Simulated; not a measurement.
# BaTiO3: symmetry broken, then relaxed, part 2 of 2

The task, for BaTiO3: disturb the structure and relax it again.

DFT PBE, scalar-relativistic, plane waves, PAW.

## Step 5: Relaxing from there

Input file input.yaml:

```yaml
crystal:
  lattice:
    - [2.863070668, 1.6529946209, 2.356300366]
    - [-2.863070668, 1.6529946209, 2.356300366]
    - [0.0, -3.3059892418, 2.356300366]
  atoms:
    - { symbol: Ba, position: [0.0148986769, 0.0131345323, 0.0051998987] }
    - { symbol: Ti, position: [0.5193008863, 0.5104284438, 0.5186338214] }
    - { symbol: O, position: [0.486040717, 0.4871640314, 0.9859820085] }
    - { symbol: O, position: [0.4798091576, 0.9758892531, 0.4792842234] }
    - { symbol: O, position: [0.9786505623, 0.4920837395, 0.4896000481] }
basis:
  ecutwfc: 420
kpoints:
  mp_grid: { grid: [6, 6, 6] }
hamiltonian:
  xc: pbe
scf:
  occupations: { method: gaussian, width: 0.05 }
output:
  forces: true
  stress: true
  eigenvalues: true
relax:
  adjacent_minimum: "off"
  f_tol: 0.01
  max_steps: 80
  cell: { stress_tol: 0.1 }
```

Started as:

```console
$ dft run input.yaml --threads 1 --pin off --max-ram 2560MiB --backend cpu --events-out ev --progress --plain --runs-dir out
```

The log of the run:

```text
Warning: RAYON_NUM_THREADS=1 ignored (pool sized by the plan → 1); use --threads N
Engine: dft, aarch64-unknown-linux-gnu
Pseudopotentials: kind: paw
Pseudopotential: Ba, paw, valence charge 10, recommended cutoff 420 eV (normal), Ba.paw
Pseudopotential: Ti, paw, valence charge 12, recommended cutoff 420 eV (normal), Ti.paw
Pseudopotential: O, paw, valence charge 6, recommended cutoff 420 eV (normal), O.paw
Functional definition: PBE
  parameter kappa = 0.804
  parameter beta = 0.06672455060314922
  exchange = pbe_x(kappa = kappa, mu = beta*pi^2/3)
  correlation = pbe_c(beta = beta)
Crystal: 5 atoms, lattice volume = 66.909 Å³
Basis set: ecut = 420 eV, 1333 PW (Γ), exchange–correlation on 60×60×60 points (8 copies of the dense FFT grid, shifted against one another)
Bands: 25, of which v1, the nominal top of the filled ones, is band 20 counted from 1 (19 counted from 0)
Symmetry: 1 space group operations
Space group: P1 (ITA 1), of the structure as read, at distance tolerance 4.1e-5 Å
k-points: 112 of 216 (time reversal used)
Non-local potential: Ba, projectors of the file, l = 0: 3, l = 1: 2, l = 2: 2, l = 3: 2
Non-local potential: Ti, projectors of the file, l = 0: 3, l = 1: 2, l = 2: 3, l = 3: 1
Non-local potential: O, projectors of the file, l = 0: 2, l = 1: 2, l = 2: 1
PAW form: soft (Blöchl's): semilocal exchange-correlation on the pseudo side does not see the compensation charge
PAW one-centre angular grid: Ba, 194 points (default); XC on 64 Gauss nodes
PAW one-centre angular grid: Ti, 590 points (default); XC on 64 Gauss nodes
PAW one-centre angular grid: O, 110 points (default); XC on 64 Gauss nodes
Initial density: superposition of atomic densities (neutral atoms: chi_scale 0, normalization atom), corrected by the library's trained network
Initial wavefunctions: pseudopotential atomic-orbital guess
Functional: x = pbe(κ = 0.804, μ = 0.2195149727645171), c = pbe(β = 0.06672455060314922)
SCF iter   1: F=—  HF=-10159.594738 eV  |F-HF|=—  |Δ(HF+E_count)|=         —  Δρ=1.52e-3  dr2=1.11e-3  ethr=1.77e-3  ⟨swp⟩=6.1  Hψ=14000  notcnv=0
preconditioner: auto → Resta (q_TF=auto, 2.504 Å⁻¹)  ε∞=5.7  [insulator: Δε(μ)=2.377 eV  Ē_g=11.899 eV  σ=0.050 eV  W_gap=1.00  n_scr=18 (ndim 8)  ℏωp=25.7 eV  f_vac=0.000  D(μ)=0.00/eV (n_scr^D=0)  ε∞_Penn≈5.7]
SCF iter   2: F=—  HF=-10159.595178 eV  |F-HF|=—  |Δ(HF+E_count)|=   4.40e-4  Δρ=7.34e-4  dr2=2.51e-4  ethr=2.77e-6  ⟨swp⟩=2.0  Hψ=5750  notcnv=0
SCF iter   3: F=—  HF=-10159.595395 eV  |F-HF|=—  |Δ(HF+E_count)|=   2.17e-4  Δρ=1.24e-4  dr2=1.36e-5  ethr=6.26e-7  ⟨swp⟩=2.8  Hψ=4251  notcnv=0
SCF iter   4: F=—  HF=-10159.595561 eV  |F-HF|=—  |Δ(HF+E_count)|=   1.66e-4  Δρ=3.40e-5  dr2=7.67e-7  ethr=3.41e-8  ⟨swp⟩=2.1  Hψ=4469  notcnv=0
iter 5 did not close the SCF: its close was put off for the readings that it lacked (scf_convergence_deferred on its scf_iter line)
SCF iter   5: F=-10159.595561 eV  HF=-10159.595561 eV  |F-HF|=2.40e-8  |Δ(HF+E_count)|=   1.94e-7  Δρ=7.37e-6  dr2=3.77e-8  ethr=1.92e-9  ⟨swp⟩=2.5  Hψ=4699  notcnv=0
SCF iter   6: F=-10159.595561 eV  HF=-10159.595561 eV  |F-HF|=9.68e-10  |Δ(HF+E_count)|=   5.54e-9  Δρ=2.65e-6  dr2=2.53e-9  ethr=9.43e-11  ⟨swp⟩=7.2  Hψ=13504  notcnv=0
SCF 1 converged in 6 iterations: F = -10159.595561 eV  dr2 = 2.53e-9
relax step   1: F+E_penalty+E_count = -10159.59556103 eV  Δ(F+E_penalty+E_count) = +0.000e0 eV  max|allowed force component| = 4.261e-1 eV/Å  Δτ_max = 0.0000 Å  P = -0.938 GPa  Ω = 66.909 Å³  (6 SCF iters, dr2 threshold 1.00e-7 eV, accepted)
Crystal: 5 atoms, lattice volume = 66.557 Å³
Basis set: ecut = 420 eV, 1317 PW (Γ), exchange–correlation on 60×60×60 points (8 copies of the dense FFT grid, shifted against one another)
Initial density: handed on by an earlier stage of this run
Initial wavefunctions: those handed on with the density
iter 1 solved again at ethr=4.86e-4 eV; its pass at ethr=3.10e-3 eV (dr2=1.94e-1 eV) is discarded
SCF iter   1: F=—  HF=-10159.584402 eV  |F-HF|=—  |Δ(HF+E_count)|=         —  Δρ=1.36e-2  dr2=1.97e-1  ethr=4.86e-4  ⟨swp⟩=1.0  Hψ=14919  notcnv=0
preconditioner: auto → Resta (q_TF=auto, 2.506 Å⁻¹)  ε∞=5.6  [insulator: Δε(μ)=2.363 eV  Ē_g=11.946 eV  σ=0.050 eV  W_gap=1.00  n_scr=18 (ndim 8)  ℏωp=25.7 eV  f_vac=0.000  D(μ)=0.00/eV (n_scr^D=0)  ε∞_Penn≈5.6]
SCF iter   2: F=—  HF=-10159.539108 eV  |F-HF|=—  |Δ(HF+E_count)|=   4.53e-2  Δρ=7.42e-3  dr2=6.54e-2  ethr=4.86e-4  ⟨swp⟩=2.2  Hψ=3634  notcnv=0
SCF iter   3: F=—  HF=-10159.518701 eV  |F-HF|=—  |Δ(HF+E_count)|=   2.04e-2  Δρ=1.22e-3  dr2=8.42e-4  ethr=1.63e-4  ⟨swp⟩=2.1  Hψ=4722  notcnv=0
SCF iter   4: F=—  HF=-10159.518931 eV  |F-HF|=—  |Δ(HF+E_count)|=   2.30e-4  Δρ=3.41e-4  dr2=8.26e-5  ethr=2.10e-6  ⟨swp⟩=2.3  Hψ=4681  notcnv=0
SCF iter   5: F=—  HF=-10159.518976 eV  |F-HF|=—  |Δ(HF+E_count)|=   4.47e-5  Δρ=7.19e-5  dr2=3.23e-6  ethr=2.07e-7  ⟨swp⟩=2.0  Hψ=4188  notcnv=0
SCF iter   6: F=-10159.518978 eV  HF=-10159.518978 eV  |F-HF|=7.72e-8  |Δ(HF+E_count)|=   2.40e-6  Δρ=1.96e-5  dr2=1.96e-7  ethr=1.25e-9  ⟨swp⟩=7.6  Hψ=15080  notcnv=0
SCF 2 converged in 6 iterations: F = -10159.518978 eV  dr2 = 1.96e-7
relax step   2: F+E_penalty+E_count = -10159.51897810 eV  Δ(F+E_penalty+E_count) = +7.658e-2 eV  max|allowed force component| = 7.259e-1 eV/Å  Δτ_max = 0.1943 Å  P = +0.193 GPa  Ω = 66.557 Å³  energy of the carried Pulay correction = +1.152e-3 eV  (6 SCF iters, dr2 threshold 5.00e-7 eV, rejected (line search))
Crystal: 5 atoms, lattice volume = 67.825 Å³
Basis set: ecut = 420 eV, 1339 PW (Γ), exchange–correlation on 60×60×60 points (8 copies of the dense FFT grid, shifted against one another)
iter 1 solved again at ethr=5.82e-4 eV; its pass at ethr=3.10e-3 eV (dr2=2.33e-1 eV) is discarded
SCF iter   1: F=—  HF=-10159.638994 eV  |F-HF|=—  |Δ(HF+E_count)|=         —  Δρ=1.66e-2  dr2=2.34e-1  ethr=5.82e-4  ⟨swp⟩=1.0  Hψ=15593  notcnv=0
preconditioner: auto → Resta (q_TF=auto, 2.498 Å⁻¹)  ε∞=5.4  [insulator: Δε(μ)=2.897 eV  Ē_g=12.112 eV  σ=0.050 eV  W_gap=1.00  n_scr=18 (ndim 8)  ℏωp=25.5 eV  f_vac=0.000  D(μ)=0.00/eV (n_scr^D=0)  ε∞_Penn≈5.4]
SCF iter   2: F=—  HF=-10159.594468 eV  |F-HF|=—  |Δ(HF+E_count)|=   4.45e-2  Δρ=9.14e-3  dr2=7.91e-2  ethr=5.82e-4  ⟨swp⟩=2.0  Hψ=3365  notcnv=0
SCF iter   3: F=—  HF=-10159.574460 eV  |F-HF|=—  |Δ(HF+E_count)|=   2.00e-2  Δρ=1.32e-3  dr2=1.18e-3  ethr=1.98e-4  ⟨swp⟩=2.3  Hψ=4851  notcnv=0
SCF iter   4: F=—  HF=-10159.574539 eV  |F-HF|=—  |Δ(HF+E_count)|=   7.89e-5  Δρ=4.49e-4  dr2=1.17e-4  ethr=2.96e-6  ⟨swp⟩=2.1  Hψ=5001  notcnv=0
SCF iter   5: F=—  HF=-10159.574603 eV  |F-HF|=—  |Δ(HF+E_count)|=   6.43e-5  Δρ=1.04e-4  dr2=6.91e-6  ethr=2.92e-7  ⟨swp⟩=2.0  Hψ=4355  notcnv=0
SCF iter   6: F=—  HF=-10159.574764 eV  |F-HF|=—  |Δ(HF+E_count)|=   1.61e-4  Δρ=3.80e-5  dr2=7.06e-7  ethr=1.73e-8  ⟨swp⟩=2.0  Hψ=5007  notcnv=0
SCF iter   7: F=—  HF=-10159.574764 eV  |F-HF|=—  |Δ(HF+E_count)|=   4.15e-7  Δρ=8.91e-6  dr2=4.76e-8  ethr=1.77e-9  ⟨swp⟩=2.0  Hψ=4753  notcnv=0
SCF iter   8: F=—  HF=-10159.574764 eV  |F-HF|=—  |Δ(HF+E_count)|=   1.31e-8  Δρ=2.92e-6  dr2=5.66e-9  ethr=1.19e-10  ⟨swp⟩=2.0  Hψ=4977  notcnv=0
SCF iter   9: F=—  HF=-10159.574764 eV  |F-HF|=—  |Δ(HF+E_count)|=   2.30e-9  Δρ=7.35e-7  dr2=3.76e-10  ethr=1.41e-11  ⟨swp⟩=2.1  Hψ=4720  notcnv=0
SCF iter  10: F=-10159.574764 eV  HF=-10159.574764 eV  |F-HF|=1.82e-12  |Δ(HF+E_count)|=  1.22e-10  Δρ=2.03e-7  dr2=2.79e-11  ethr=1.00e-12  ⟨swp⟩=5.6  Hψ=10543  notcnv=0
SCF 3 converged in 10 iterations: F = -10159.574764 eV  dr2 = 2.79e-11
relax step   3: F+E_penalty+E_count = -10159.57476393 eV  Δ(F+E_penalty+E_count) = +2.080e-2 eV  max|allowed force component| = 9.236e-1 eV/Å  Δτ_max = 0.0972 Å  P = +1.926 GPa  Ω = 67.825 Å³  energy of the carried Pulay correction = -2.968e-3 eV  (10 SCF iters, rejected (line search))
[... 14 lines left out ...]
relax step   4: F+E_penalty+E_count = -10159.62808207 eV  Δ(F+E_penalty+E_count) = -3.252e-2 eV  max|allowed force component| = 1.244e-1 eV/Å  Δτ_max = 0.0446 Å  P = -0.967 GPa  Ω = 67.281 Å³  energy of the carried Pulay correction = -1.210e-3 eV  (9 SCF iters, accepted)
[... 12 lines left out ...]
relax step   5: F+E_penalty+E_count = -10159.63237285 eV  Δ(F+E_penalty+E_count) = -4.291e-3 eV  max|allowed force component| = 8.050e-2 eV/Å  Δτ_max = 0.0121 Å  P = +0.575 GPa  Ω = 66.740 Å³  energy of the carried Pulay correction = +5.523e-4 eV  (6 SCF iters, dr2 threshold 5.00e-7 eV, accepted)
[... 11 lines left out ...]
relax step   6: F+E_penalty+E_count = -10159.63233459 eV  Δ(F+E_penalty+E_count) = +3.826e-5 eV  max|allowed force component| = 2.554e-3 eV/Å  Δτ_max = 0.0147 Å  P = +0.018 GPa  Ω = 66.909 Å³  energy of the carried Pulay correction = -8.370e-7 eV  (6 SCF iters, dr2 threshold 5.00e-7 eV, accepted)
[... 11 lines left out ...]
relax step   7: F+E_penalty+E_count = -10159.63239795 eV  Δ(F+E_penalty+E_count) = -6.335e-5 eV  max|allowed force component| = 7.696e-4 eV/Å  Δτ_max = 0.0077 Å  P = +0.001 GPa  Ω = 66.923 Å³  energy of the carried Pulay correction = -4.651e-5 eV  (6 SCF iters, dr2 threshold 2.66e-8 eV, accepted)
Initial wavefunctions: pseudopotential atomic-orbital guess (no wavefunctions were taken with the density)
iter 1 solved again at ethr=2.40e-8 eV; its pass at ethr=3.10e-3 eV (dr2=9.58e-6 eV) is discarded
SCF iter   1: F=—  HF=-10159.632208 eV  |F-HF|=—  |Δ(HF+E_count)|=         —  Δρ=1.12e-5  dr2=2.17e-8  ethr=2.40e-8  ⟨swp⟩=3.1  Hψ=22510  notcnv=0
preconditioner: auto → Resta (q_TF=auto, 2.504 Å⁻¹)  ε∞=5.5  [insulator: Δε(μ)=2.625 eV  Ē_g=12.050 eV  σ=0.050 eV  W_gap=1.00  n_scr=18 (ndim 8)  ℏωp=25.7 eV  f_vac=0.000  D(μ)=0.00/eV (n_scr^D=0)  ε∞_Penn≈5.5]
SCF iter   2: F=—  HF=-10159.632417 eV  |F-HF|=—  |Δ(HF+E_count)|=   2.09e-4  Δρ=4.99e-6  dr2=3.67e-9  ethr=5.43e-11  ⟨swp⟩=3.2  Hψ=7017  notcnv=0
SCF iter   3: F=—  HF=-10159.632417 eV  |F-HF|=—  |Δ(HF+E_count)|=   3.85e-9  Δρ=3.31e-6  dr2=1.74e-9  ethr=9.17e-12  ⟨swp⟩=1.5  Hψ=2861  notcnv=0
iter 4 did not close the SCF: its close was put off for the readings that it lacked (scf_convergence_deferred on its scf_iter line)
SCF iter   4: F=-10159.632417 eV  HF=-10159.632417 eV  |F-HF|=4.55e-11  |Δ(HF+E_count)|=   3.36e-9  Δρ=5.14e-7  dr2=9.84e-11  ethr=4.34e-12  ⟨swp⟩=2.8  Hψ=5555  notcnv=0
iter 5 did not close the SCF: its close was put off for the readings that it lacked (scf_convergence_deferred on its scf_iter line)
SCF iter   5: F=-10159.632417 eV  HF=-10159.632417 eV  |F-HF|=1.82e-12  |Δ(HF+E_count)|=  6.37e-11  Δρ=1.19e-7  dr2=1.02e-11  ethr=1.00e-12  ⟨swp⟩=1.0  Hψ=2800  notcnv=0
SCF iter   6: F=-10159.632417 eV  HF=-10159.632417 eV  |F-HF|=3.64e-12  |Δ(HF+E_count)|=  3.64e-12  Δρ=6.76e-8  dr2=1.25e-12  ethr=1.00e-12  ⟨swp⟩=3.0  Hψ=8409  notcnv=0
SCF 8 converged in 6 iterations: F = -10159.632417 eV  dr2 = 1.25e-12
relax step   8: F+E_penalty+E_count = -10159.63241683 eV  Δ(F+E_penalty+E_count) = -1.889e-5 eV  max|allowed force component| = 7.717e-4 eV/Å  Δτ_max = 0.0000 Å  P = +0.002 GPa  Ω = 66.923 Å³  stress off target by 7.24e-3 GPa  SCF on the basis re-selected at this cell (its energy is not comparable with the rows above)  (6 SCF iters)
basis re-selected at this cell: Δ(F+E_penalty+E_count) = -1.889e-5 eV, ΔP = +0.001 GPa vs the last step (what re-selecting the basis moved, of the pressure what is left beyond the Pulay correction that the steps carried, after the strain that the cell walked since its last selection, with what the two solves' SCF thresholds leave and, on support functions, any second-order correction that the steps lacked; it is no measure of the basis error at this ecutwfc). This SCF's stress stands 7.24e-3 GPa from its target on what of the cell is left free (relax.cell.stress_tol is 1.00e-1 GPa) and its largest allowed force component is 7.72e-4 eV/Å (relax.f_tol is 1.00e-2 eV/Å): within both
SCF converged after 6 iterations
Free energy (F): -10159.632417 eV
Harris-Foulkes:  -10159.632417 eV  (|F-HF|=3.64e-12)
Internal energy: -10159.632417 eV  (E = F + TS)
E sigma→0 (E₀):  -10159.632417 eV
Fermi energy:    10.946913 eV
--- Per-component energies (eV) ---
  E_band       = -162.787537
  E_kinetic    = 968.672111
  E_local      = -2182.851014  (includes V_loc(G=0)·N_el)
  E_nonlocal   = 203.918357
  E_hartree    = 851.056915
  E_xc         = -490.843291
  E_vxc        = -545.245231  (∫ρ·V_xc dr)
  E_paw        = -6744.751605  (= ΣΔE_a)
  E_vpaw       = -309.402983  (= ΣTr[D̂ρ^β])
  E_aug_tail   = 0.007382  (compensation charges beyond the density's cutoff)
  E_ewald      = -2764.841272
  E_smearing   = -0.000000  (= −TS)
  E_closure    = 0.000000  (closes the sum)
  Σ components = -10159.632417   (vs F -10159.632417, Δ=0.00e0)
--- Forces (eV/Å), atoms counted from 1 ---
  atom   1  Ba     0.00034234     0.00017355     0.00077224
  atom   2  Ti     0.00069651     0.00023157    -0.00065197
  atom   3  O     -0.00004280    -0.00020895    -0.00006736
  atom   4  O     -0.00052488     0.00015006    -0.00003508
  atom   5  O     -0.00047146    -0.00034634    -0.00001529
  max |Σ_I F_I| component: 2.55e-6 eV/Å
--- Stress (GPa, compression-positive) ---
        0.003874       0.004151       0.002241
        0.004151      -0.000241       0.000545
        0.002241       0.000545       0.001096
  P = ⅓ Tr σ = 0.0016 GPa (0.016 kbar)
--- Band table (eV; the first three rows and the last of 112) ---
  k-point 0: bands = ["-46.5667", "-22.8358", "-22.8345", "-22.8316", "-15.0979", "-7.0240", "-6.3633", "-6.3608", "-0.2712", "-0.2707", "-0.2689", "7.4810", "7.4815", "7.4835", "8.2755", "8.2784", "8.6311", "8.9797", "9.1289", "9.1295", "12.2592", "12.2692", "12.4534", "14.1875", "14.1892"]
  k-point 1: bands = ["-46.5666", "-22.8454", "-22.8349", "-22.8314", "-15.0744", "-7.0344", "-6.3544", "-6.3471", "-0.2381", "-0.2349", "-0.1863", "7.0579", "7.4177", "7.4319", "8.0527", "8.0674", "8.4690", "8.6409", "9.0426", "9.0946", "12.2858", "12.5762", "12.5948", "14.1849", "14.7364"]
  k-point 2: bands = ["-46.5662", "-22.8667", "-22.8340", "-22.8306", "-15.0266", "-7.1222", "-6.3393", "-6.2359", "-0.1713", "-0.1631", "-0.0203", "6.2935", "7.2243", "7.2416", "7.7543", "7.7702", "8.1585", "8.2569", "8.7789", "8.8727", "12.3723", "13.0842", "13.2288", "14.1671", "15.3901"]
  k-point 111: bands = ["-46.5647", "-22.8736", "-22.8725", "-22.8695", "-14.8835", "-6.2201", "-6.1968", "-6.1932", "-0.8924", "-0.8894", "-0.8742", "5.4879", "6.2143", "6.2157", "7.3087", "7.3115", "7.3733", "9.5987", "9.6045", "9.6346", "13.8435", "14.0593", "14.0633", "16.1003", "16.1070"]
--- Relaxed structure (7 steps of the walk, 5 accepted, 1 SCFs on fresh bases) ---
  F+E_penalty+E_count = -10159.63241683 eV   max|allowed force component| = 7.717e-4 eV/Å   (the final SCF, on the basis selected at the relaxed cell)
  cell:  # Å, volume = 66.9234 Å³
    - [2.8611553307073687, 1.6519469010396173, 2.35469817576494]
    - [-2.8646911581005274, 1.6537383550560385, 2.357737711788052]
    - [-0.0002164690086267915, -3.306987493164946, 2.3571314906662444]
  atoms:
    - { symbol: Ba, position: [0.004757556770668344, 0.005106964436143558, 0.0050414266345043274] }
    - { symbol: Ti, position: [0.5188672651574368, 0.5194751890905881, 0.519356693433115] }
    - { symbol: O, position: [0.48848353642540493, 0.4883865332670149, 0.9776174045137082] }
    - { symbol: O, position: [0.4885272419102925, 0.9775070412695273, 0.48844417982376975] }
    - { symbol: O, position: [0.978064399836198, 0.4882242720367258, 0.4882402956949026] }
```

Run time: 3.1 min. Hardware: 1 thread of Arm Neoverse V1, shared host; peak memory 0.45 GiB.

Step by step:

| step | energy from step 1 (eV/cell) | largest force component (eV/Å) | pressure (GPa) | volume (Å³) |
| --- | --- | --- | --- | --- |
| 1 | 0.0000 | 0.4261 | -0.94 | 66.91 |
| 2 | 0.0766 | 0.7259 | 0.19 | 66.56 |
| 3 | 0.0208 | 0.9236 | 1.93 | 67.82 |
| 4 | -0.0325 | 0.1244 | -0.97 | 67.28 |
| 5 | -0.0368 | 0.0805 | 0.57 | 66.74 |
| 6 | -0.0368 | 0.0026 | 0.02 | 66.91 |
| 7 | -0.0368 | 0.0008 | 0.00 | 66.92 |
| 8 | -0.0369 | 0.0008 | 0.00 | 66.92 |

Step 1 is the start. Step 8 repeats the geometry before it on a plane-wave basis chosen anew for that cell, so its energy need not be comparable with the rows above. Steps 2, 3 were tried and not accepted.

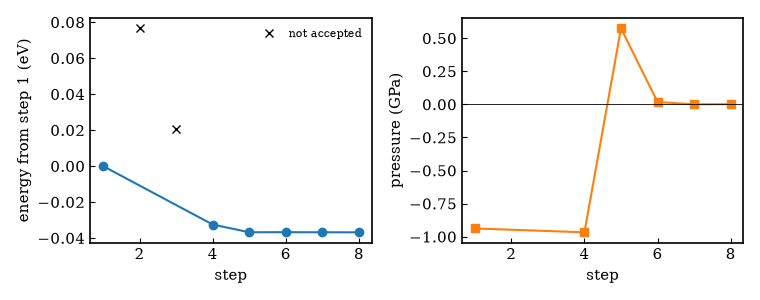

Energy and pressure along the relaxation.

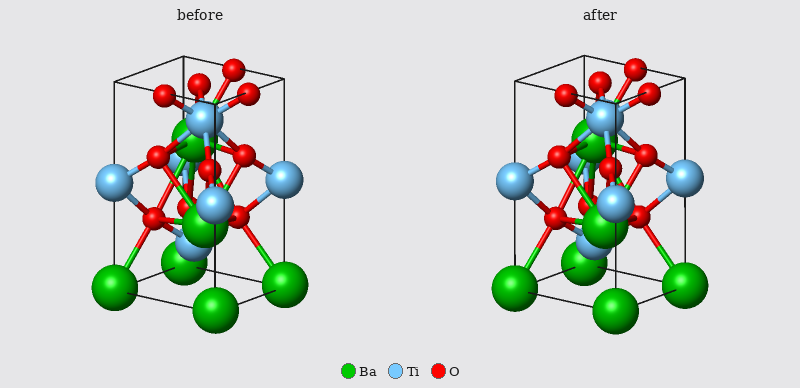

Before and after, at one scale. The change is too small to see at this scale.

|  | before | after | change |
| --- | --- | --- | --- |
| a (Å) | 4.060 | 4.057 | -0.1 % |
| b (Å) | 4.060 | 4.062 | +0.1 % |
| c (Å) | 4.060 | 4.061 | 0.0 % |
| volume (Å³/atom) | 13.38 | 13.38 | 0.0 % |
| shortest distance (Å) | 1.869 | 1.868 | -0.1 % |
| space group (0.01 Å) | P1 | R3m | changed |

## Step 6: Variant: xc lda, ecutwfc left out

Input file input.yaml:

```yaml
crystal:
  lattice:
    - [2.8611553307, 1.651946901, 2.3546981758]
    - [-2.8646911581, 1.6537383551, 2.3577377118]
    - [-0.000216469, -3.3069874932, 2.3571314907]
  atoms:
    - { symbol: Ba, position: [0.0047575568, 0.0051069644, 0.0050414266] }
    - { symbol: Ti, position: [0.5188672652, 0.5194751891, 0.5193566934] }
    - { symbol: O, position: [0.4884835364, 0.4883865333, 0.9776174045] }
    - { symbol: O, position: [0.4885272419, 0.9775070413, 0.4884441798] }
    - { symbol: O, position: [0.9780643998, 0.488224272, 0.4882402957] }
kpoints:
  mp_grid: { grid: [6, 6, 6] }
hamiltonian:
  xc: lda
scf:
  occupations: { method: gaussian, width: 0.05 }
output:
  forces: true
  eigenvalues: true
  stress: true
```

Started as:

```console
$ dft run input.yaml --threads 1 --pin off --max-ram 2560MiB --backend cpu --events-out ev --progress --plain --runs-dir out
```

The log of the run, shortened:

```text
Warning: RAYON_NUM_THREADS=1 ignored (pool sized by the plan → 1); use --threads N
[...]
[... 4 set-up lines as earlier in the session ...]
Functional definition: SPW92
[...]
Crystal: 5 atoms, lattice volume = 66.923 Å³
Basis set: ecut = 420 eV, 1333 PW (Γ)
Bands: 25, of which v1, the nominal top of the filled ones, is band 20 counted from 1 (19 counted from 0)
[... 2 set-up lines as earlier in the session ...]
k-points: 112 of 216 (time reversal used)
[...]
SCF iter   1: F=—  HF=-9904.368598 eV  |F-HF|=—  |Δ(HF+E_count)|=         —  Δρ=1.89e-2  dr2=2.34e-1  ethr=1.77e-3  ⟨swp⟩=6.1  Hψ=13968  notcnv=0
[...]
SCF iter   6: F=-9904.321176 eV  HF=-9904.321176 eV  |F-HF|=2.69e-8  |Δ(HF+E_count)|=   4.81e-7  Δρ=9.81e-6  dr2=5.21e-8  ethr=2.50e-10  ⟨swp⟩=10.7  Hψ=16419  notcnv=0
[...]
SCF converged after 6 iterations
Free energy (F): -9904.321176 eV
[...]
E sigma→0 (E₀):  -9904.321176 eV
Fermi energy:    10.520890 eV
[...]
--- Forces (eV/Å), atoms counted from 1 ---
  atom   1  Ba    -0.00045171    -0.00011630     0.05800096
  atom   2  Ti    -0.00135059    -0.00048419     0.19372144
  atom   3  O     -0.00035032     0.16535746    -0.08463592
  atom   4  O      0.14338910    -0.08321655    -0.08526442
  atom   5  O     -0.14123670    -0.08154398    -0.08190063
[...]
--- Stress (GPa, compression-positive) ---
      -10.470034       0.003317      -0.001200
        0.003317     -10.473600      -0.000667
       -0.001200      -0.000667     -10.213952
  P = ⅓ Tr σ = -10.3859 GPa (-103.859 kbar)
--- Band table (eV; the first three rows and the last of 112) ---
[... band rows left out ...]
[...]
```

Wall time 19 s (1 thread of Arm Neoverse V1, shared host); peak memory 0.41 GiB.

```csv
run,ending,energy change,pressure (GPa),gap (eV),force (eV/Å),cycles,time
step 5,converged,-,0.0,2.62,0.00,-,3.1 min
variant,converged,not comparable,-10.4,2.54,0.19,6,19 s
```

After a change of functional the difference of the totals has no physical meaning; the pressure goes from 0.0 to -10.4 GPa, the gap on the mesh goes from 2.62 to 2.54 eV and the largest force goes from 0.00 to 0.19 eV/Å. At this fixed cell a lower pressure means that this functional prefers a smaller volume than the reference.

## Step 7: What came out

What follows sums up all 2 parts. Changes of volume or cell count from the first structure of part 1.

| quantity | value |
| --- | --- |
| cost of the disturbance | 7.4 meV/atom |
| end of the relaxation, from the reference | +0.0 meV/atom |
| final space group | R3m (tolerance 0.05 Å; reference R3m) |
| volume change | +0.02 % |
| step 6, run with xc lda, ecutwfc left out (against step 5) | converged; the pressure goes from 0.0 to -10.4 GPa; the gap on the mesh goes from 2.62 to 2.54 eV |

What this shows: The relaxation returns to the undisturbed structure, within 1.5 meV/atom: a sign of a true local minimum against this disturbance.
